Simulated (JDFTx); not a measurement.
**Run report: KCl, band-structure run**

KCl (Fm-3m, 2 atoms in the cell), computed with Kohn-Sham DFT of a periodic cell, PBEsol, PseudoDojo-SR-PBEsol-0.4.1-standard, no spin polarisation (JDFTx 1.7.0 (patched build)).

The structure derives from an entry of the Crystallography Open Database.

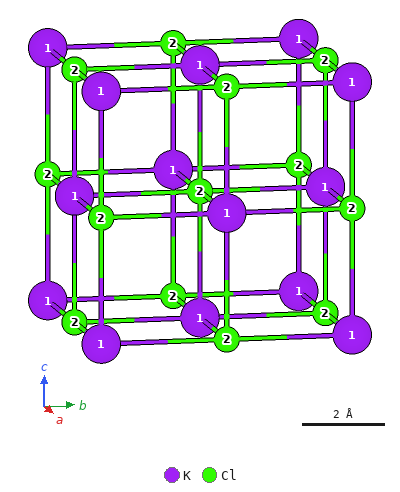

The input geometry (ball-and-stick view of the cell 4 times as large as that of the calculation, set on its symmetry axes, seen slightly off an axis; atoms are numbered from 1 in the order of the input).

## The input
```
lattice \
    0.0000000000     3.1464700000     3.1464700000 \
    3.1464700000     0.0000000000     3.1464700000 \
    3.1464700000     3.1464700000     0.0000000000
latt-scale 1.889726124626 1.889726124626 1.889726124626
coords-type Lattice
ion K      0.0000000000     0.0000000000     0.0000000000 1
ion Cl     0.5000000000     0.5000000000     0.5000000000 1

ion-species pseudo/K.upf
ion-species pseudo/Cl.upf
elec-cutoff 37 296
elec-ex-corr gga-PBEsol
elec-smearing Fermi 0.0018374661
elec-n-bands 14
electronic-minimize nIterations 30 energyDiffThreshold 1e-06
davidson-band-ratio 1.3
forces-output-coords Cartesian
include path.kpoints
symmetries none
fix-electron-density run.$VAR

dump-name bands.$VAR
dump End Ecomponents EigStats BandEigs Kpoints Forces
```

## File path.kpoints
```
kpoint +0.0000000000 +0.0000000000 +0.0000000000 0.020000000000
kpoint +0.0714285714 +0.0000000000 +0.0714285714 0.020000000000
kpoint +0.1428571429 +0.0000000000 +0.1428571429 0.020000000000
kpoint +0.2142857143 +0.0000000000 +0.2142857143 0.020000000000
kpoint +0.2857142857 +0.0000000000 +0.2857142857 0.020000000000
kpoint +0.3571428571 +0.0000000000 +0.3571428571 0.020000000000
kpoint +0.4285714286 +0.0000000000 +0.4285714286 0.020000000000
kpoint +0.5000000000 +0.0000000000 +0.5000000000 0.020000000000
kpoint +0.5000000000 +0.0833333333 +0.5833333333 0.020000000000
kpoint +0.5000000000 +0.1666666667 +0.6666666667 0.020000000000
kpoint +0.5000000000 +0.2500000000 +0.7500000000 0.020000000000
kpoint +0.4375000000 +0.3125000000 +0.7500000000 0.020000000000
kpoint +0.3750000000 +0.3750000000 +0.7500000000 0.020000000000
kpoint +0.3281250000 +0.3281250000 +0.6562500000 0.020000000000
kpoint +0.2812500000 +0.2812500000 +0.5625000000 0.020000000000
kpoint +0.2343750000 +0.2343750000 +0.4687500000 0.020000000000
kpoint +0.1875000000 +0.1875000000 +0.3750000000 0.020000000000
kpoint +0.1406250000 +0.1406250000 +0.2812500000 0.020000000000
kpoint +0.0937500000 +0.0937500000 +0.1875000000 0.020000000000
kpoint +0.0468750000 +0.0468750000 +0.0937500000 0.020000000000
kpoint +0.0000000000 +0.0000000000 +0.0000000000 0.020000000000
kpoint +0.0833333333 +0.0833333333 +0.0833333333 0.020000000000
kpoint +0.1666666667 +0.1666666667 +0.1666666667 0.020000000000
kpoint +0.2500000000 +0.2500000000 +0.2500000000 0.020000000000
kpoint +0.3333333333 +0.3333333333 +0.3333333333 0.020000000000
kpoint +0.4166666667 +0.4166666667 +0.4166666667 0.020000000000
kpoint +0.5000000000 +0.5000000000 +0.5000000000 0.020000000000
kpoint +0.5250000000 +0.4500000000 +0.5250000000 0.020000000000
kpoint +0.5500000000 +0.4000000000 +0.5500000000 0.020000000000
kpoint +0.5750000000 +0.3500000000 +0.5750000000 0.020000000000
kpoint +0.6000000000 +0.3000000000 +0.6000000000 0.020000000000
kpoint +0.6250000000 +0.2500000000 +0.6250000000 0.020000000000
kpoint +0.5625000000 +0.2500000000 +0.6875000000 0.020000000000
kpoint +0.5000000000 +0.2500000000 +0.7500000000 0.020000000000
kpoint +0.5000000000 +0.2916666667 +0.7083333333 0.020000000000
kpoint +0.5000000000 +0.3333333333 +0.6666666667 0.020000000000
kpoint +0.5000000000 +0.3750000000 +0.6250000000 0.020000000000
kpoint +0.5000000000 +0.4166666667 +0.5833333333 0.020000000000
kpoint +0.5000000000 +0.4583333333 +0.5416666667 0.020000000000
kpoint +0.5000000000 +0.5000000000 +0.5000000000 0.020000000000
kpoint +0.4791666667 +0.4791666667 +0.5416666667 0.020000000000
kpoint +0.4583333333 +0.4583333333 +0.5833333333 0.020000000000
kpoint +0.4375000000 +0.4375000000 +0.6250000000 0.020000000000
kpoint +0.4166666667 +0.4166666667 +0.6666666667 0.020000000000
kpoint +0.3958333333 +0.3958333333 +0.7083333333 0.020000000000
kpoint +0.3750000000 +0.3750000000 +0.7500000000 0.020000000000
kpoint +0.6250000000 +0.2500000000 +0.6250000000 0.020000000000
kpoint +0.5833333333 +0.1666666667 +0.5833333333 0.020000000000
kpoint +0.5416666667 +0.0833333333 +0.5416666667 0.020000000000
kpoint +0.5000000000 +0.0000000000 +0.5000000000 0.020000000000
```

Hardware: 1 thread of Arm Neoverse V2, 24 GiB of memory available, shared host.

Launched with:
```bash
jdftx -c 1 -i bands.in -o bands.out
```

## Output
```
*************** JDFTx 1.7.0 (patched build) ***************

Input parsed successfully to the following command list (including defaults):
[... the input with its defaults ...]

---------- Initializing the Grid ----------
R =
[            0      5.94597      5.94597  ]
[      5.94597            0      5.94597  ]
[      5.94597      5.94597            0  ]
unit cell volume = 420.434
G =
[  -0.528357   0.528357   0.528357  ]
[   0.528357  -0.528357   0.528357  ]
[   0.528357   0.528357  -0.528357  ]
Minimum fftbox size, Smin = [  68  68  68  ]
Chosen fftbox size, S = [  70  70  70  ]

---------- Initializing tighter grid for wavefunction operations ----------
R =
[            0      5.94597      5.94597  ]
[      5.94597            0      5.94597  ]
[      5.94597      5.94597            0  ]
unit cell volume = 420.434
G =
[  -0.528357   0.528357   0.528357  ]
[   0.528357  -0.528357   0.528357  ]
[   0.528357   0.528357  -0.528357  ]
Minimum fftbox size, Smin = [  48  48  48  ]
Chosen fftbox size, S = [  48  48  48  ]

---------- Exchange Correlation functional ----------
Initalized PBEsol GGA exchange.
Initalized PBEsol GGA correlation.

---------- Setting up pseudopotentials ----------
Width of ionic core gaussian charges (only for fluid interactions / plotting) set to 0

Reading pseudopotential file 'pseudo/K.upf':
  'K' pseudopotential, 'PBESOL' functional
  Generated using ONCVPSP code by D. R. Hamann
  9 valence electrons, 3 orbitals, 6 projectors, 1001 radial grid points, with lMax = 2
    3S    l: 0   occupation:  2.0   eigenvalue: -1.296039
    3P    l: 1   occupation:  6.0   eigenvalue: -0.690783
    4S    l: 0   occupation:  1.0   eigenvalue: -0.084574
  WARNING: large normalization error in atomic orbital 2s (integral: 0.981092).
  Core radius for overlap checks: 1.56 bohrs.

Reading pseudopotential file 'pseudo/Cl.upf':
  'Cl' pseudopotential, 'PBESOL' functional
  Generated using ONCVPSP code by D. R. Hamann
  7 valence electrons, 2 orbitals, 6 projectors, 1001 radial grid points, with lMax = 2
    3S    l: 0   occupation:  2.0   eigenvalue: -0.757712
    3P    l: 1   occupation:  5.0   eigenvalue: -0.314633
  Core radius for overlap checks: 1.71 bohrs.

Initialized 2 species with 2 total atoms.

Folded 50 k-points by 1x1x1 to 50 k-points.

---------- Setting up k-points, bands, fillings ----------
No reducable k-points.
Computing the number of bands and number of electrons
Calculating initial fillings.
nElectrons:  16.000000   nBands: 14   nStates: 50

----- Setting up reduced wavefunction bases (one per k-point) -----
average nbasis = 4517.120 , ideal nbasis = 4519.537

---------- Setting up ewald sum ----------
Optimum gaussian width for ewald sums = 2.700555 bohr.
Real space sum over 1331 unit cells with max indices [  5  5  5  ]
Reciprocal space sum over 2197 terms with max indices [  6  6  6  ]

---------- Allocating electronic variables ----------
Reading n from file 'run.n' ... done
Initializing wave functions:  linear combination of atomic orbitals
Note: number of bands (14) exceeds available atomic orbitals (9)

----------- Band structure minimization -------------
Minimization will be done independently for each quantum number.

---- Minimization of quantum number:     0  [ +0.0000000 +0.0000000 +0.0000000 ]  0.040000000 ----
BandDavidson: Iter:   0  Eband: +0.040603468417626
BandDavidson: Iter:   1  Eband: +0.005177584072616  dEband: -3.542588e-02
BandDavidson: Iter:   2  Eband: -0.004997590987187  dEband: -1.017518e-02
BandDavidson: Iter:   3  Eband: -0.007947710907552  dEband: -2.950120e-03
[... 1118 lines of inner loops ...]
BandDavidson: Iter:  17  Eband: -0.005316284724765  dEband: -1.061921e-06
BandDavidson: Iter:  18  Eband: -0.005316871598174  dEband: -5.868734e-07
BandDavidson: Converged (dEband<1.000000e-06)
	FillingsUpdate:  mu: +0.100000000  nElectrons: 16.000000

Dumping 'bands.eigStats' ...
	eMin: -0.963054 at state 20 ( [ +0.000000 +0.000000 +0.000000 ] spin 0 )
	HOMO: +0.030780 at state 0 ( [ +0.000000 +0.000000 +0.000000 ] spin 0 )
	mu  : +0.100000
	LUMO: +0.215534 at state 0 ( [ +0.000000 +0.000000 +0.000000 ] spin 0 )
	eMax: +0.461942 at state 14 ( [ +0.281250 +0.281250 -0.437500 ] spin 0 )
	HOMO-LUMO gap: +0.184753
	Optical gap  : +0.184753 at state 0 ( [ +0.000000 +0.000000 +0.000000 ] spin 0 )
Done!
```

## Key numbers

```csv
quantity,value
outcome,converged
space group (tolerance 0.01 Å),Fm-3m (225)
electrons treated,16
gap on the band path,5.03 eV
wall time,63 s
peak memory,0.14 GiB
```

Notes on the run: WARNING: large normalization error in atomic orbital 2s (integral: 0.981092).
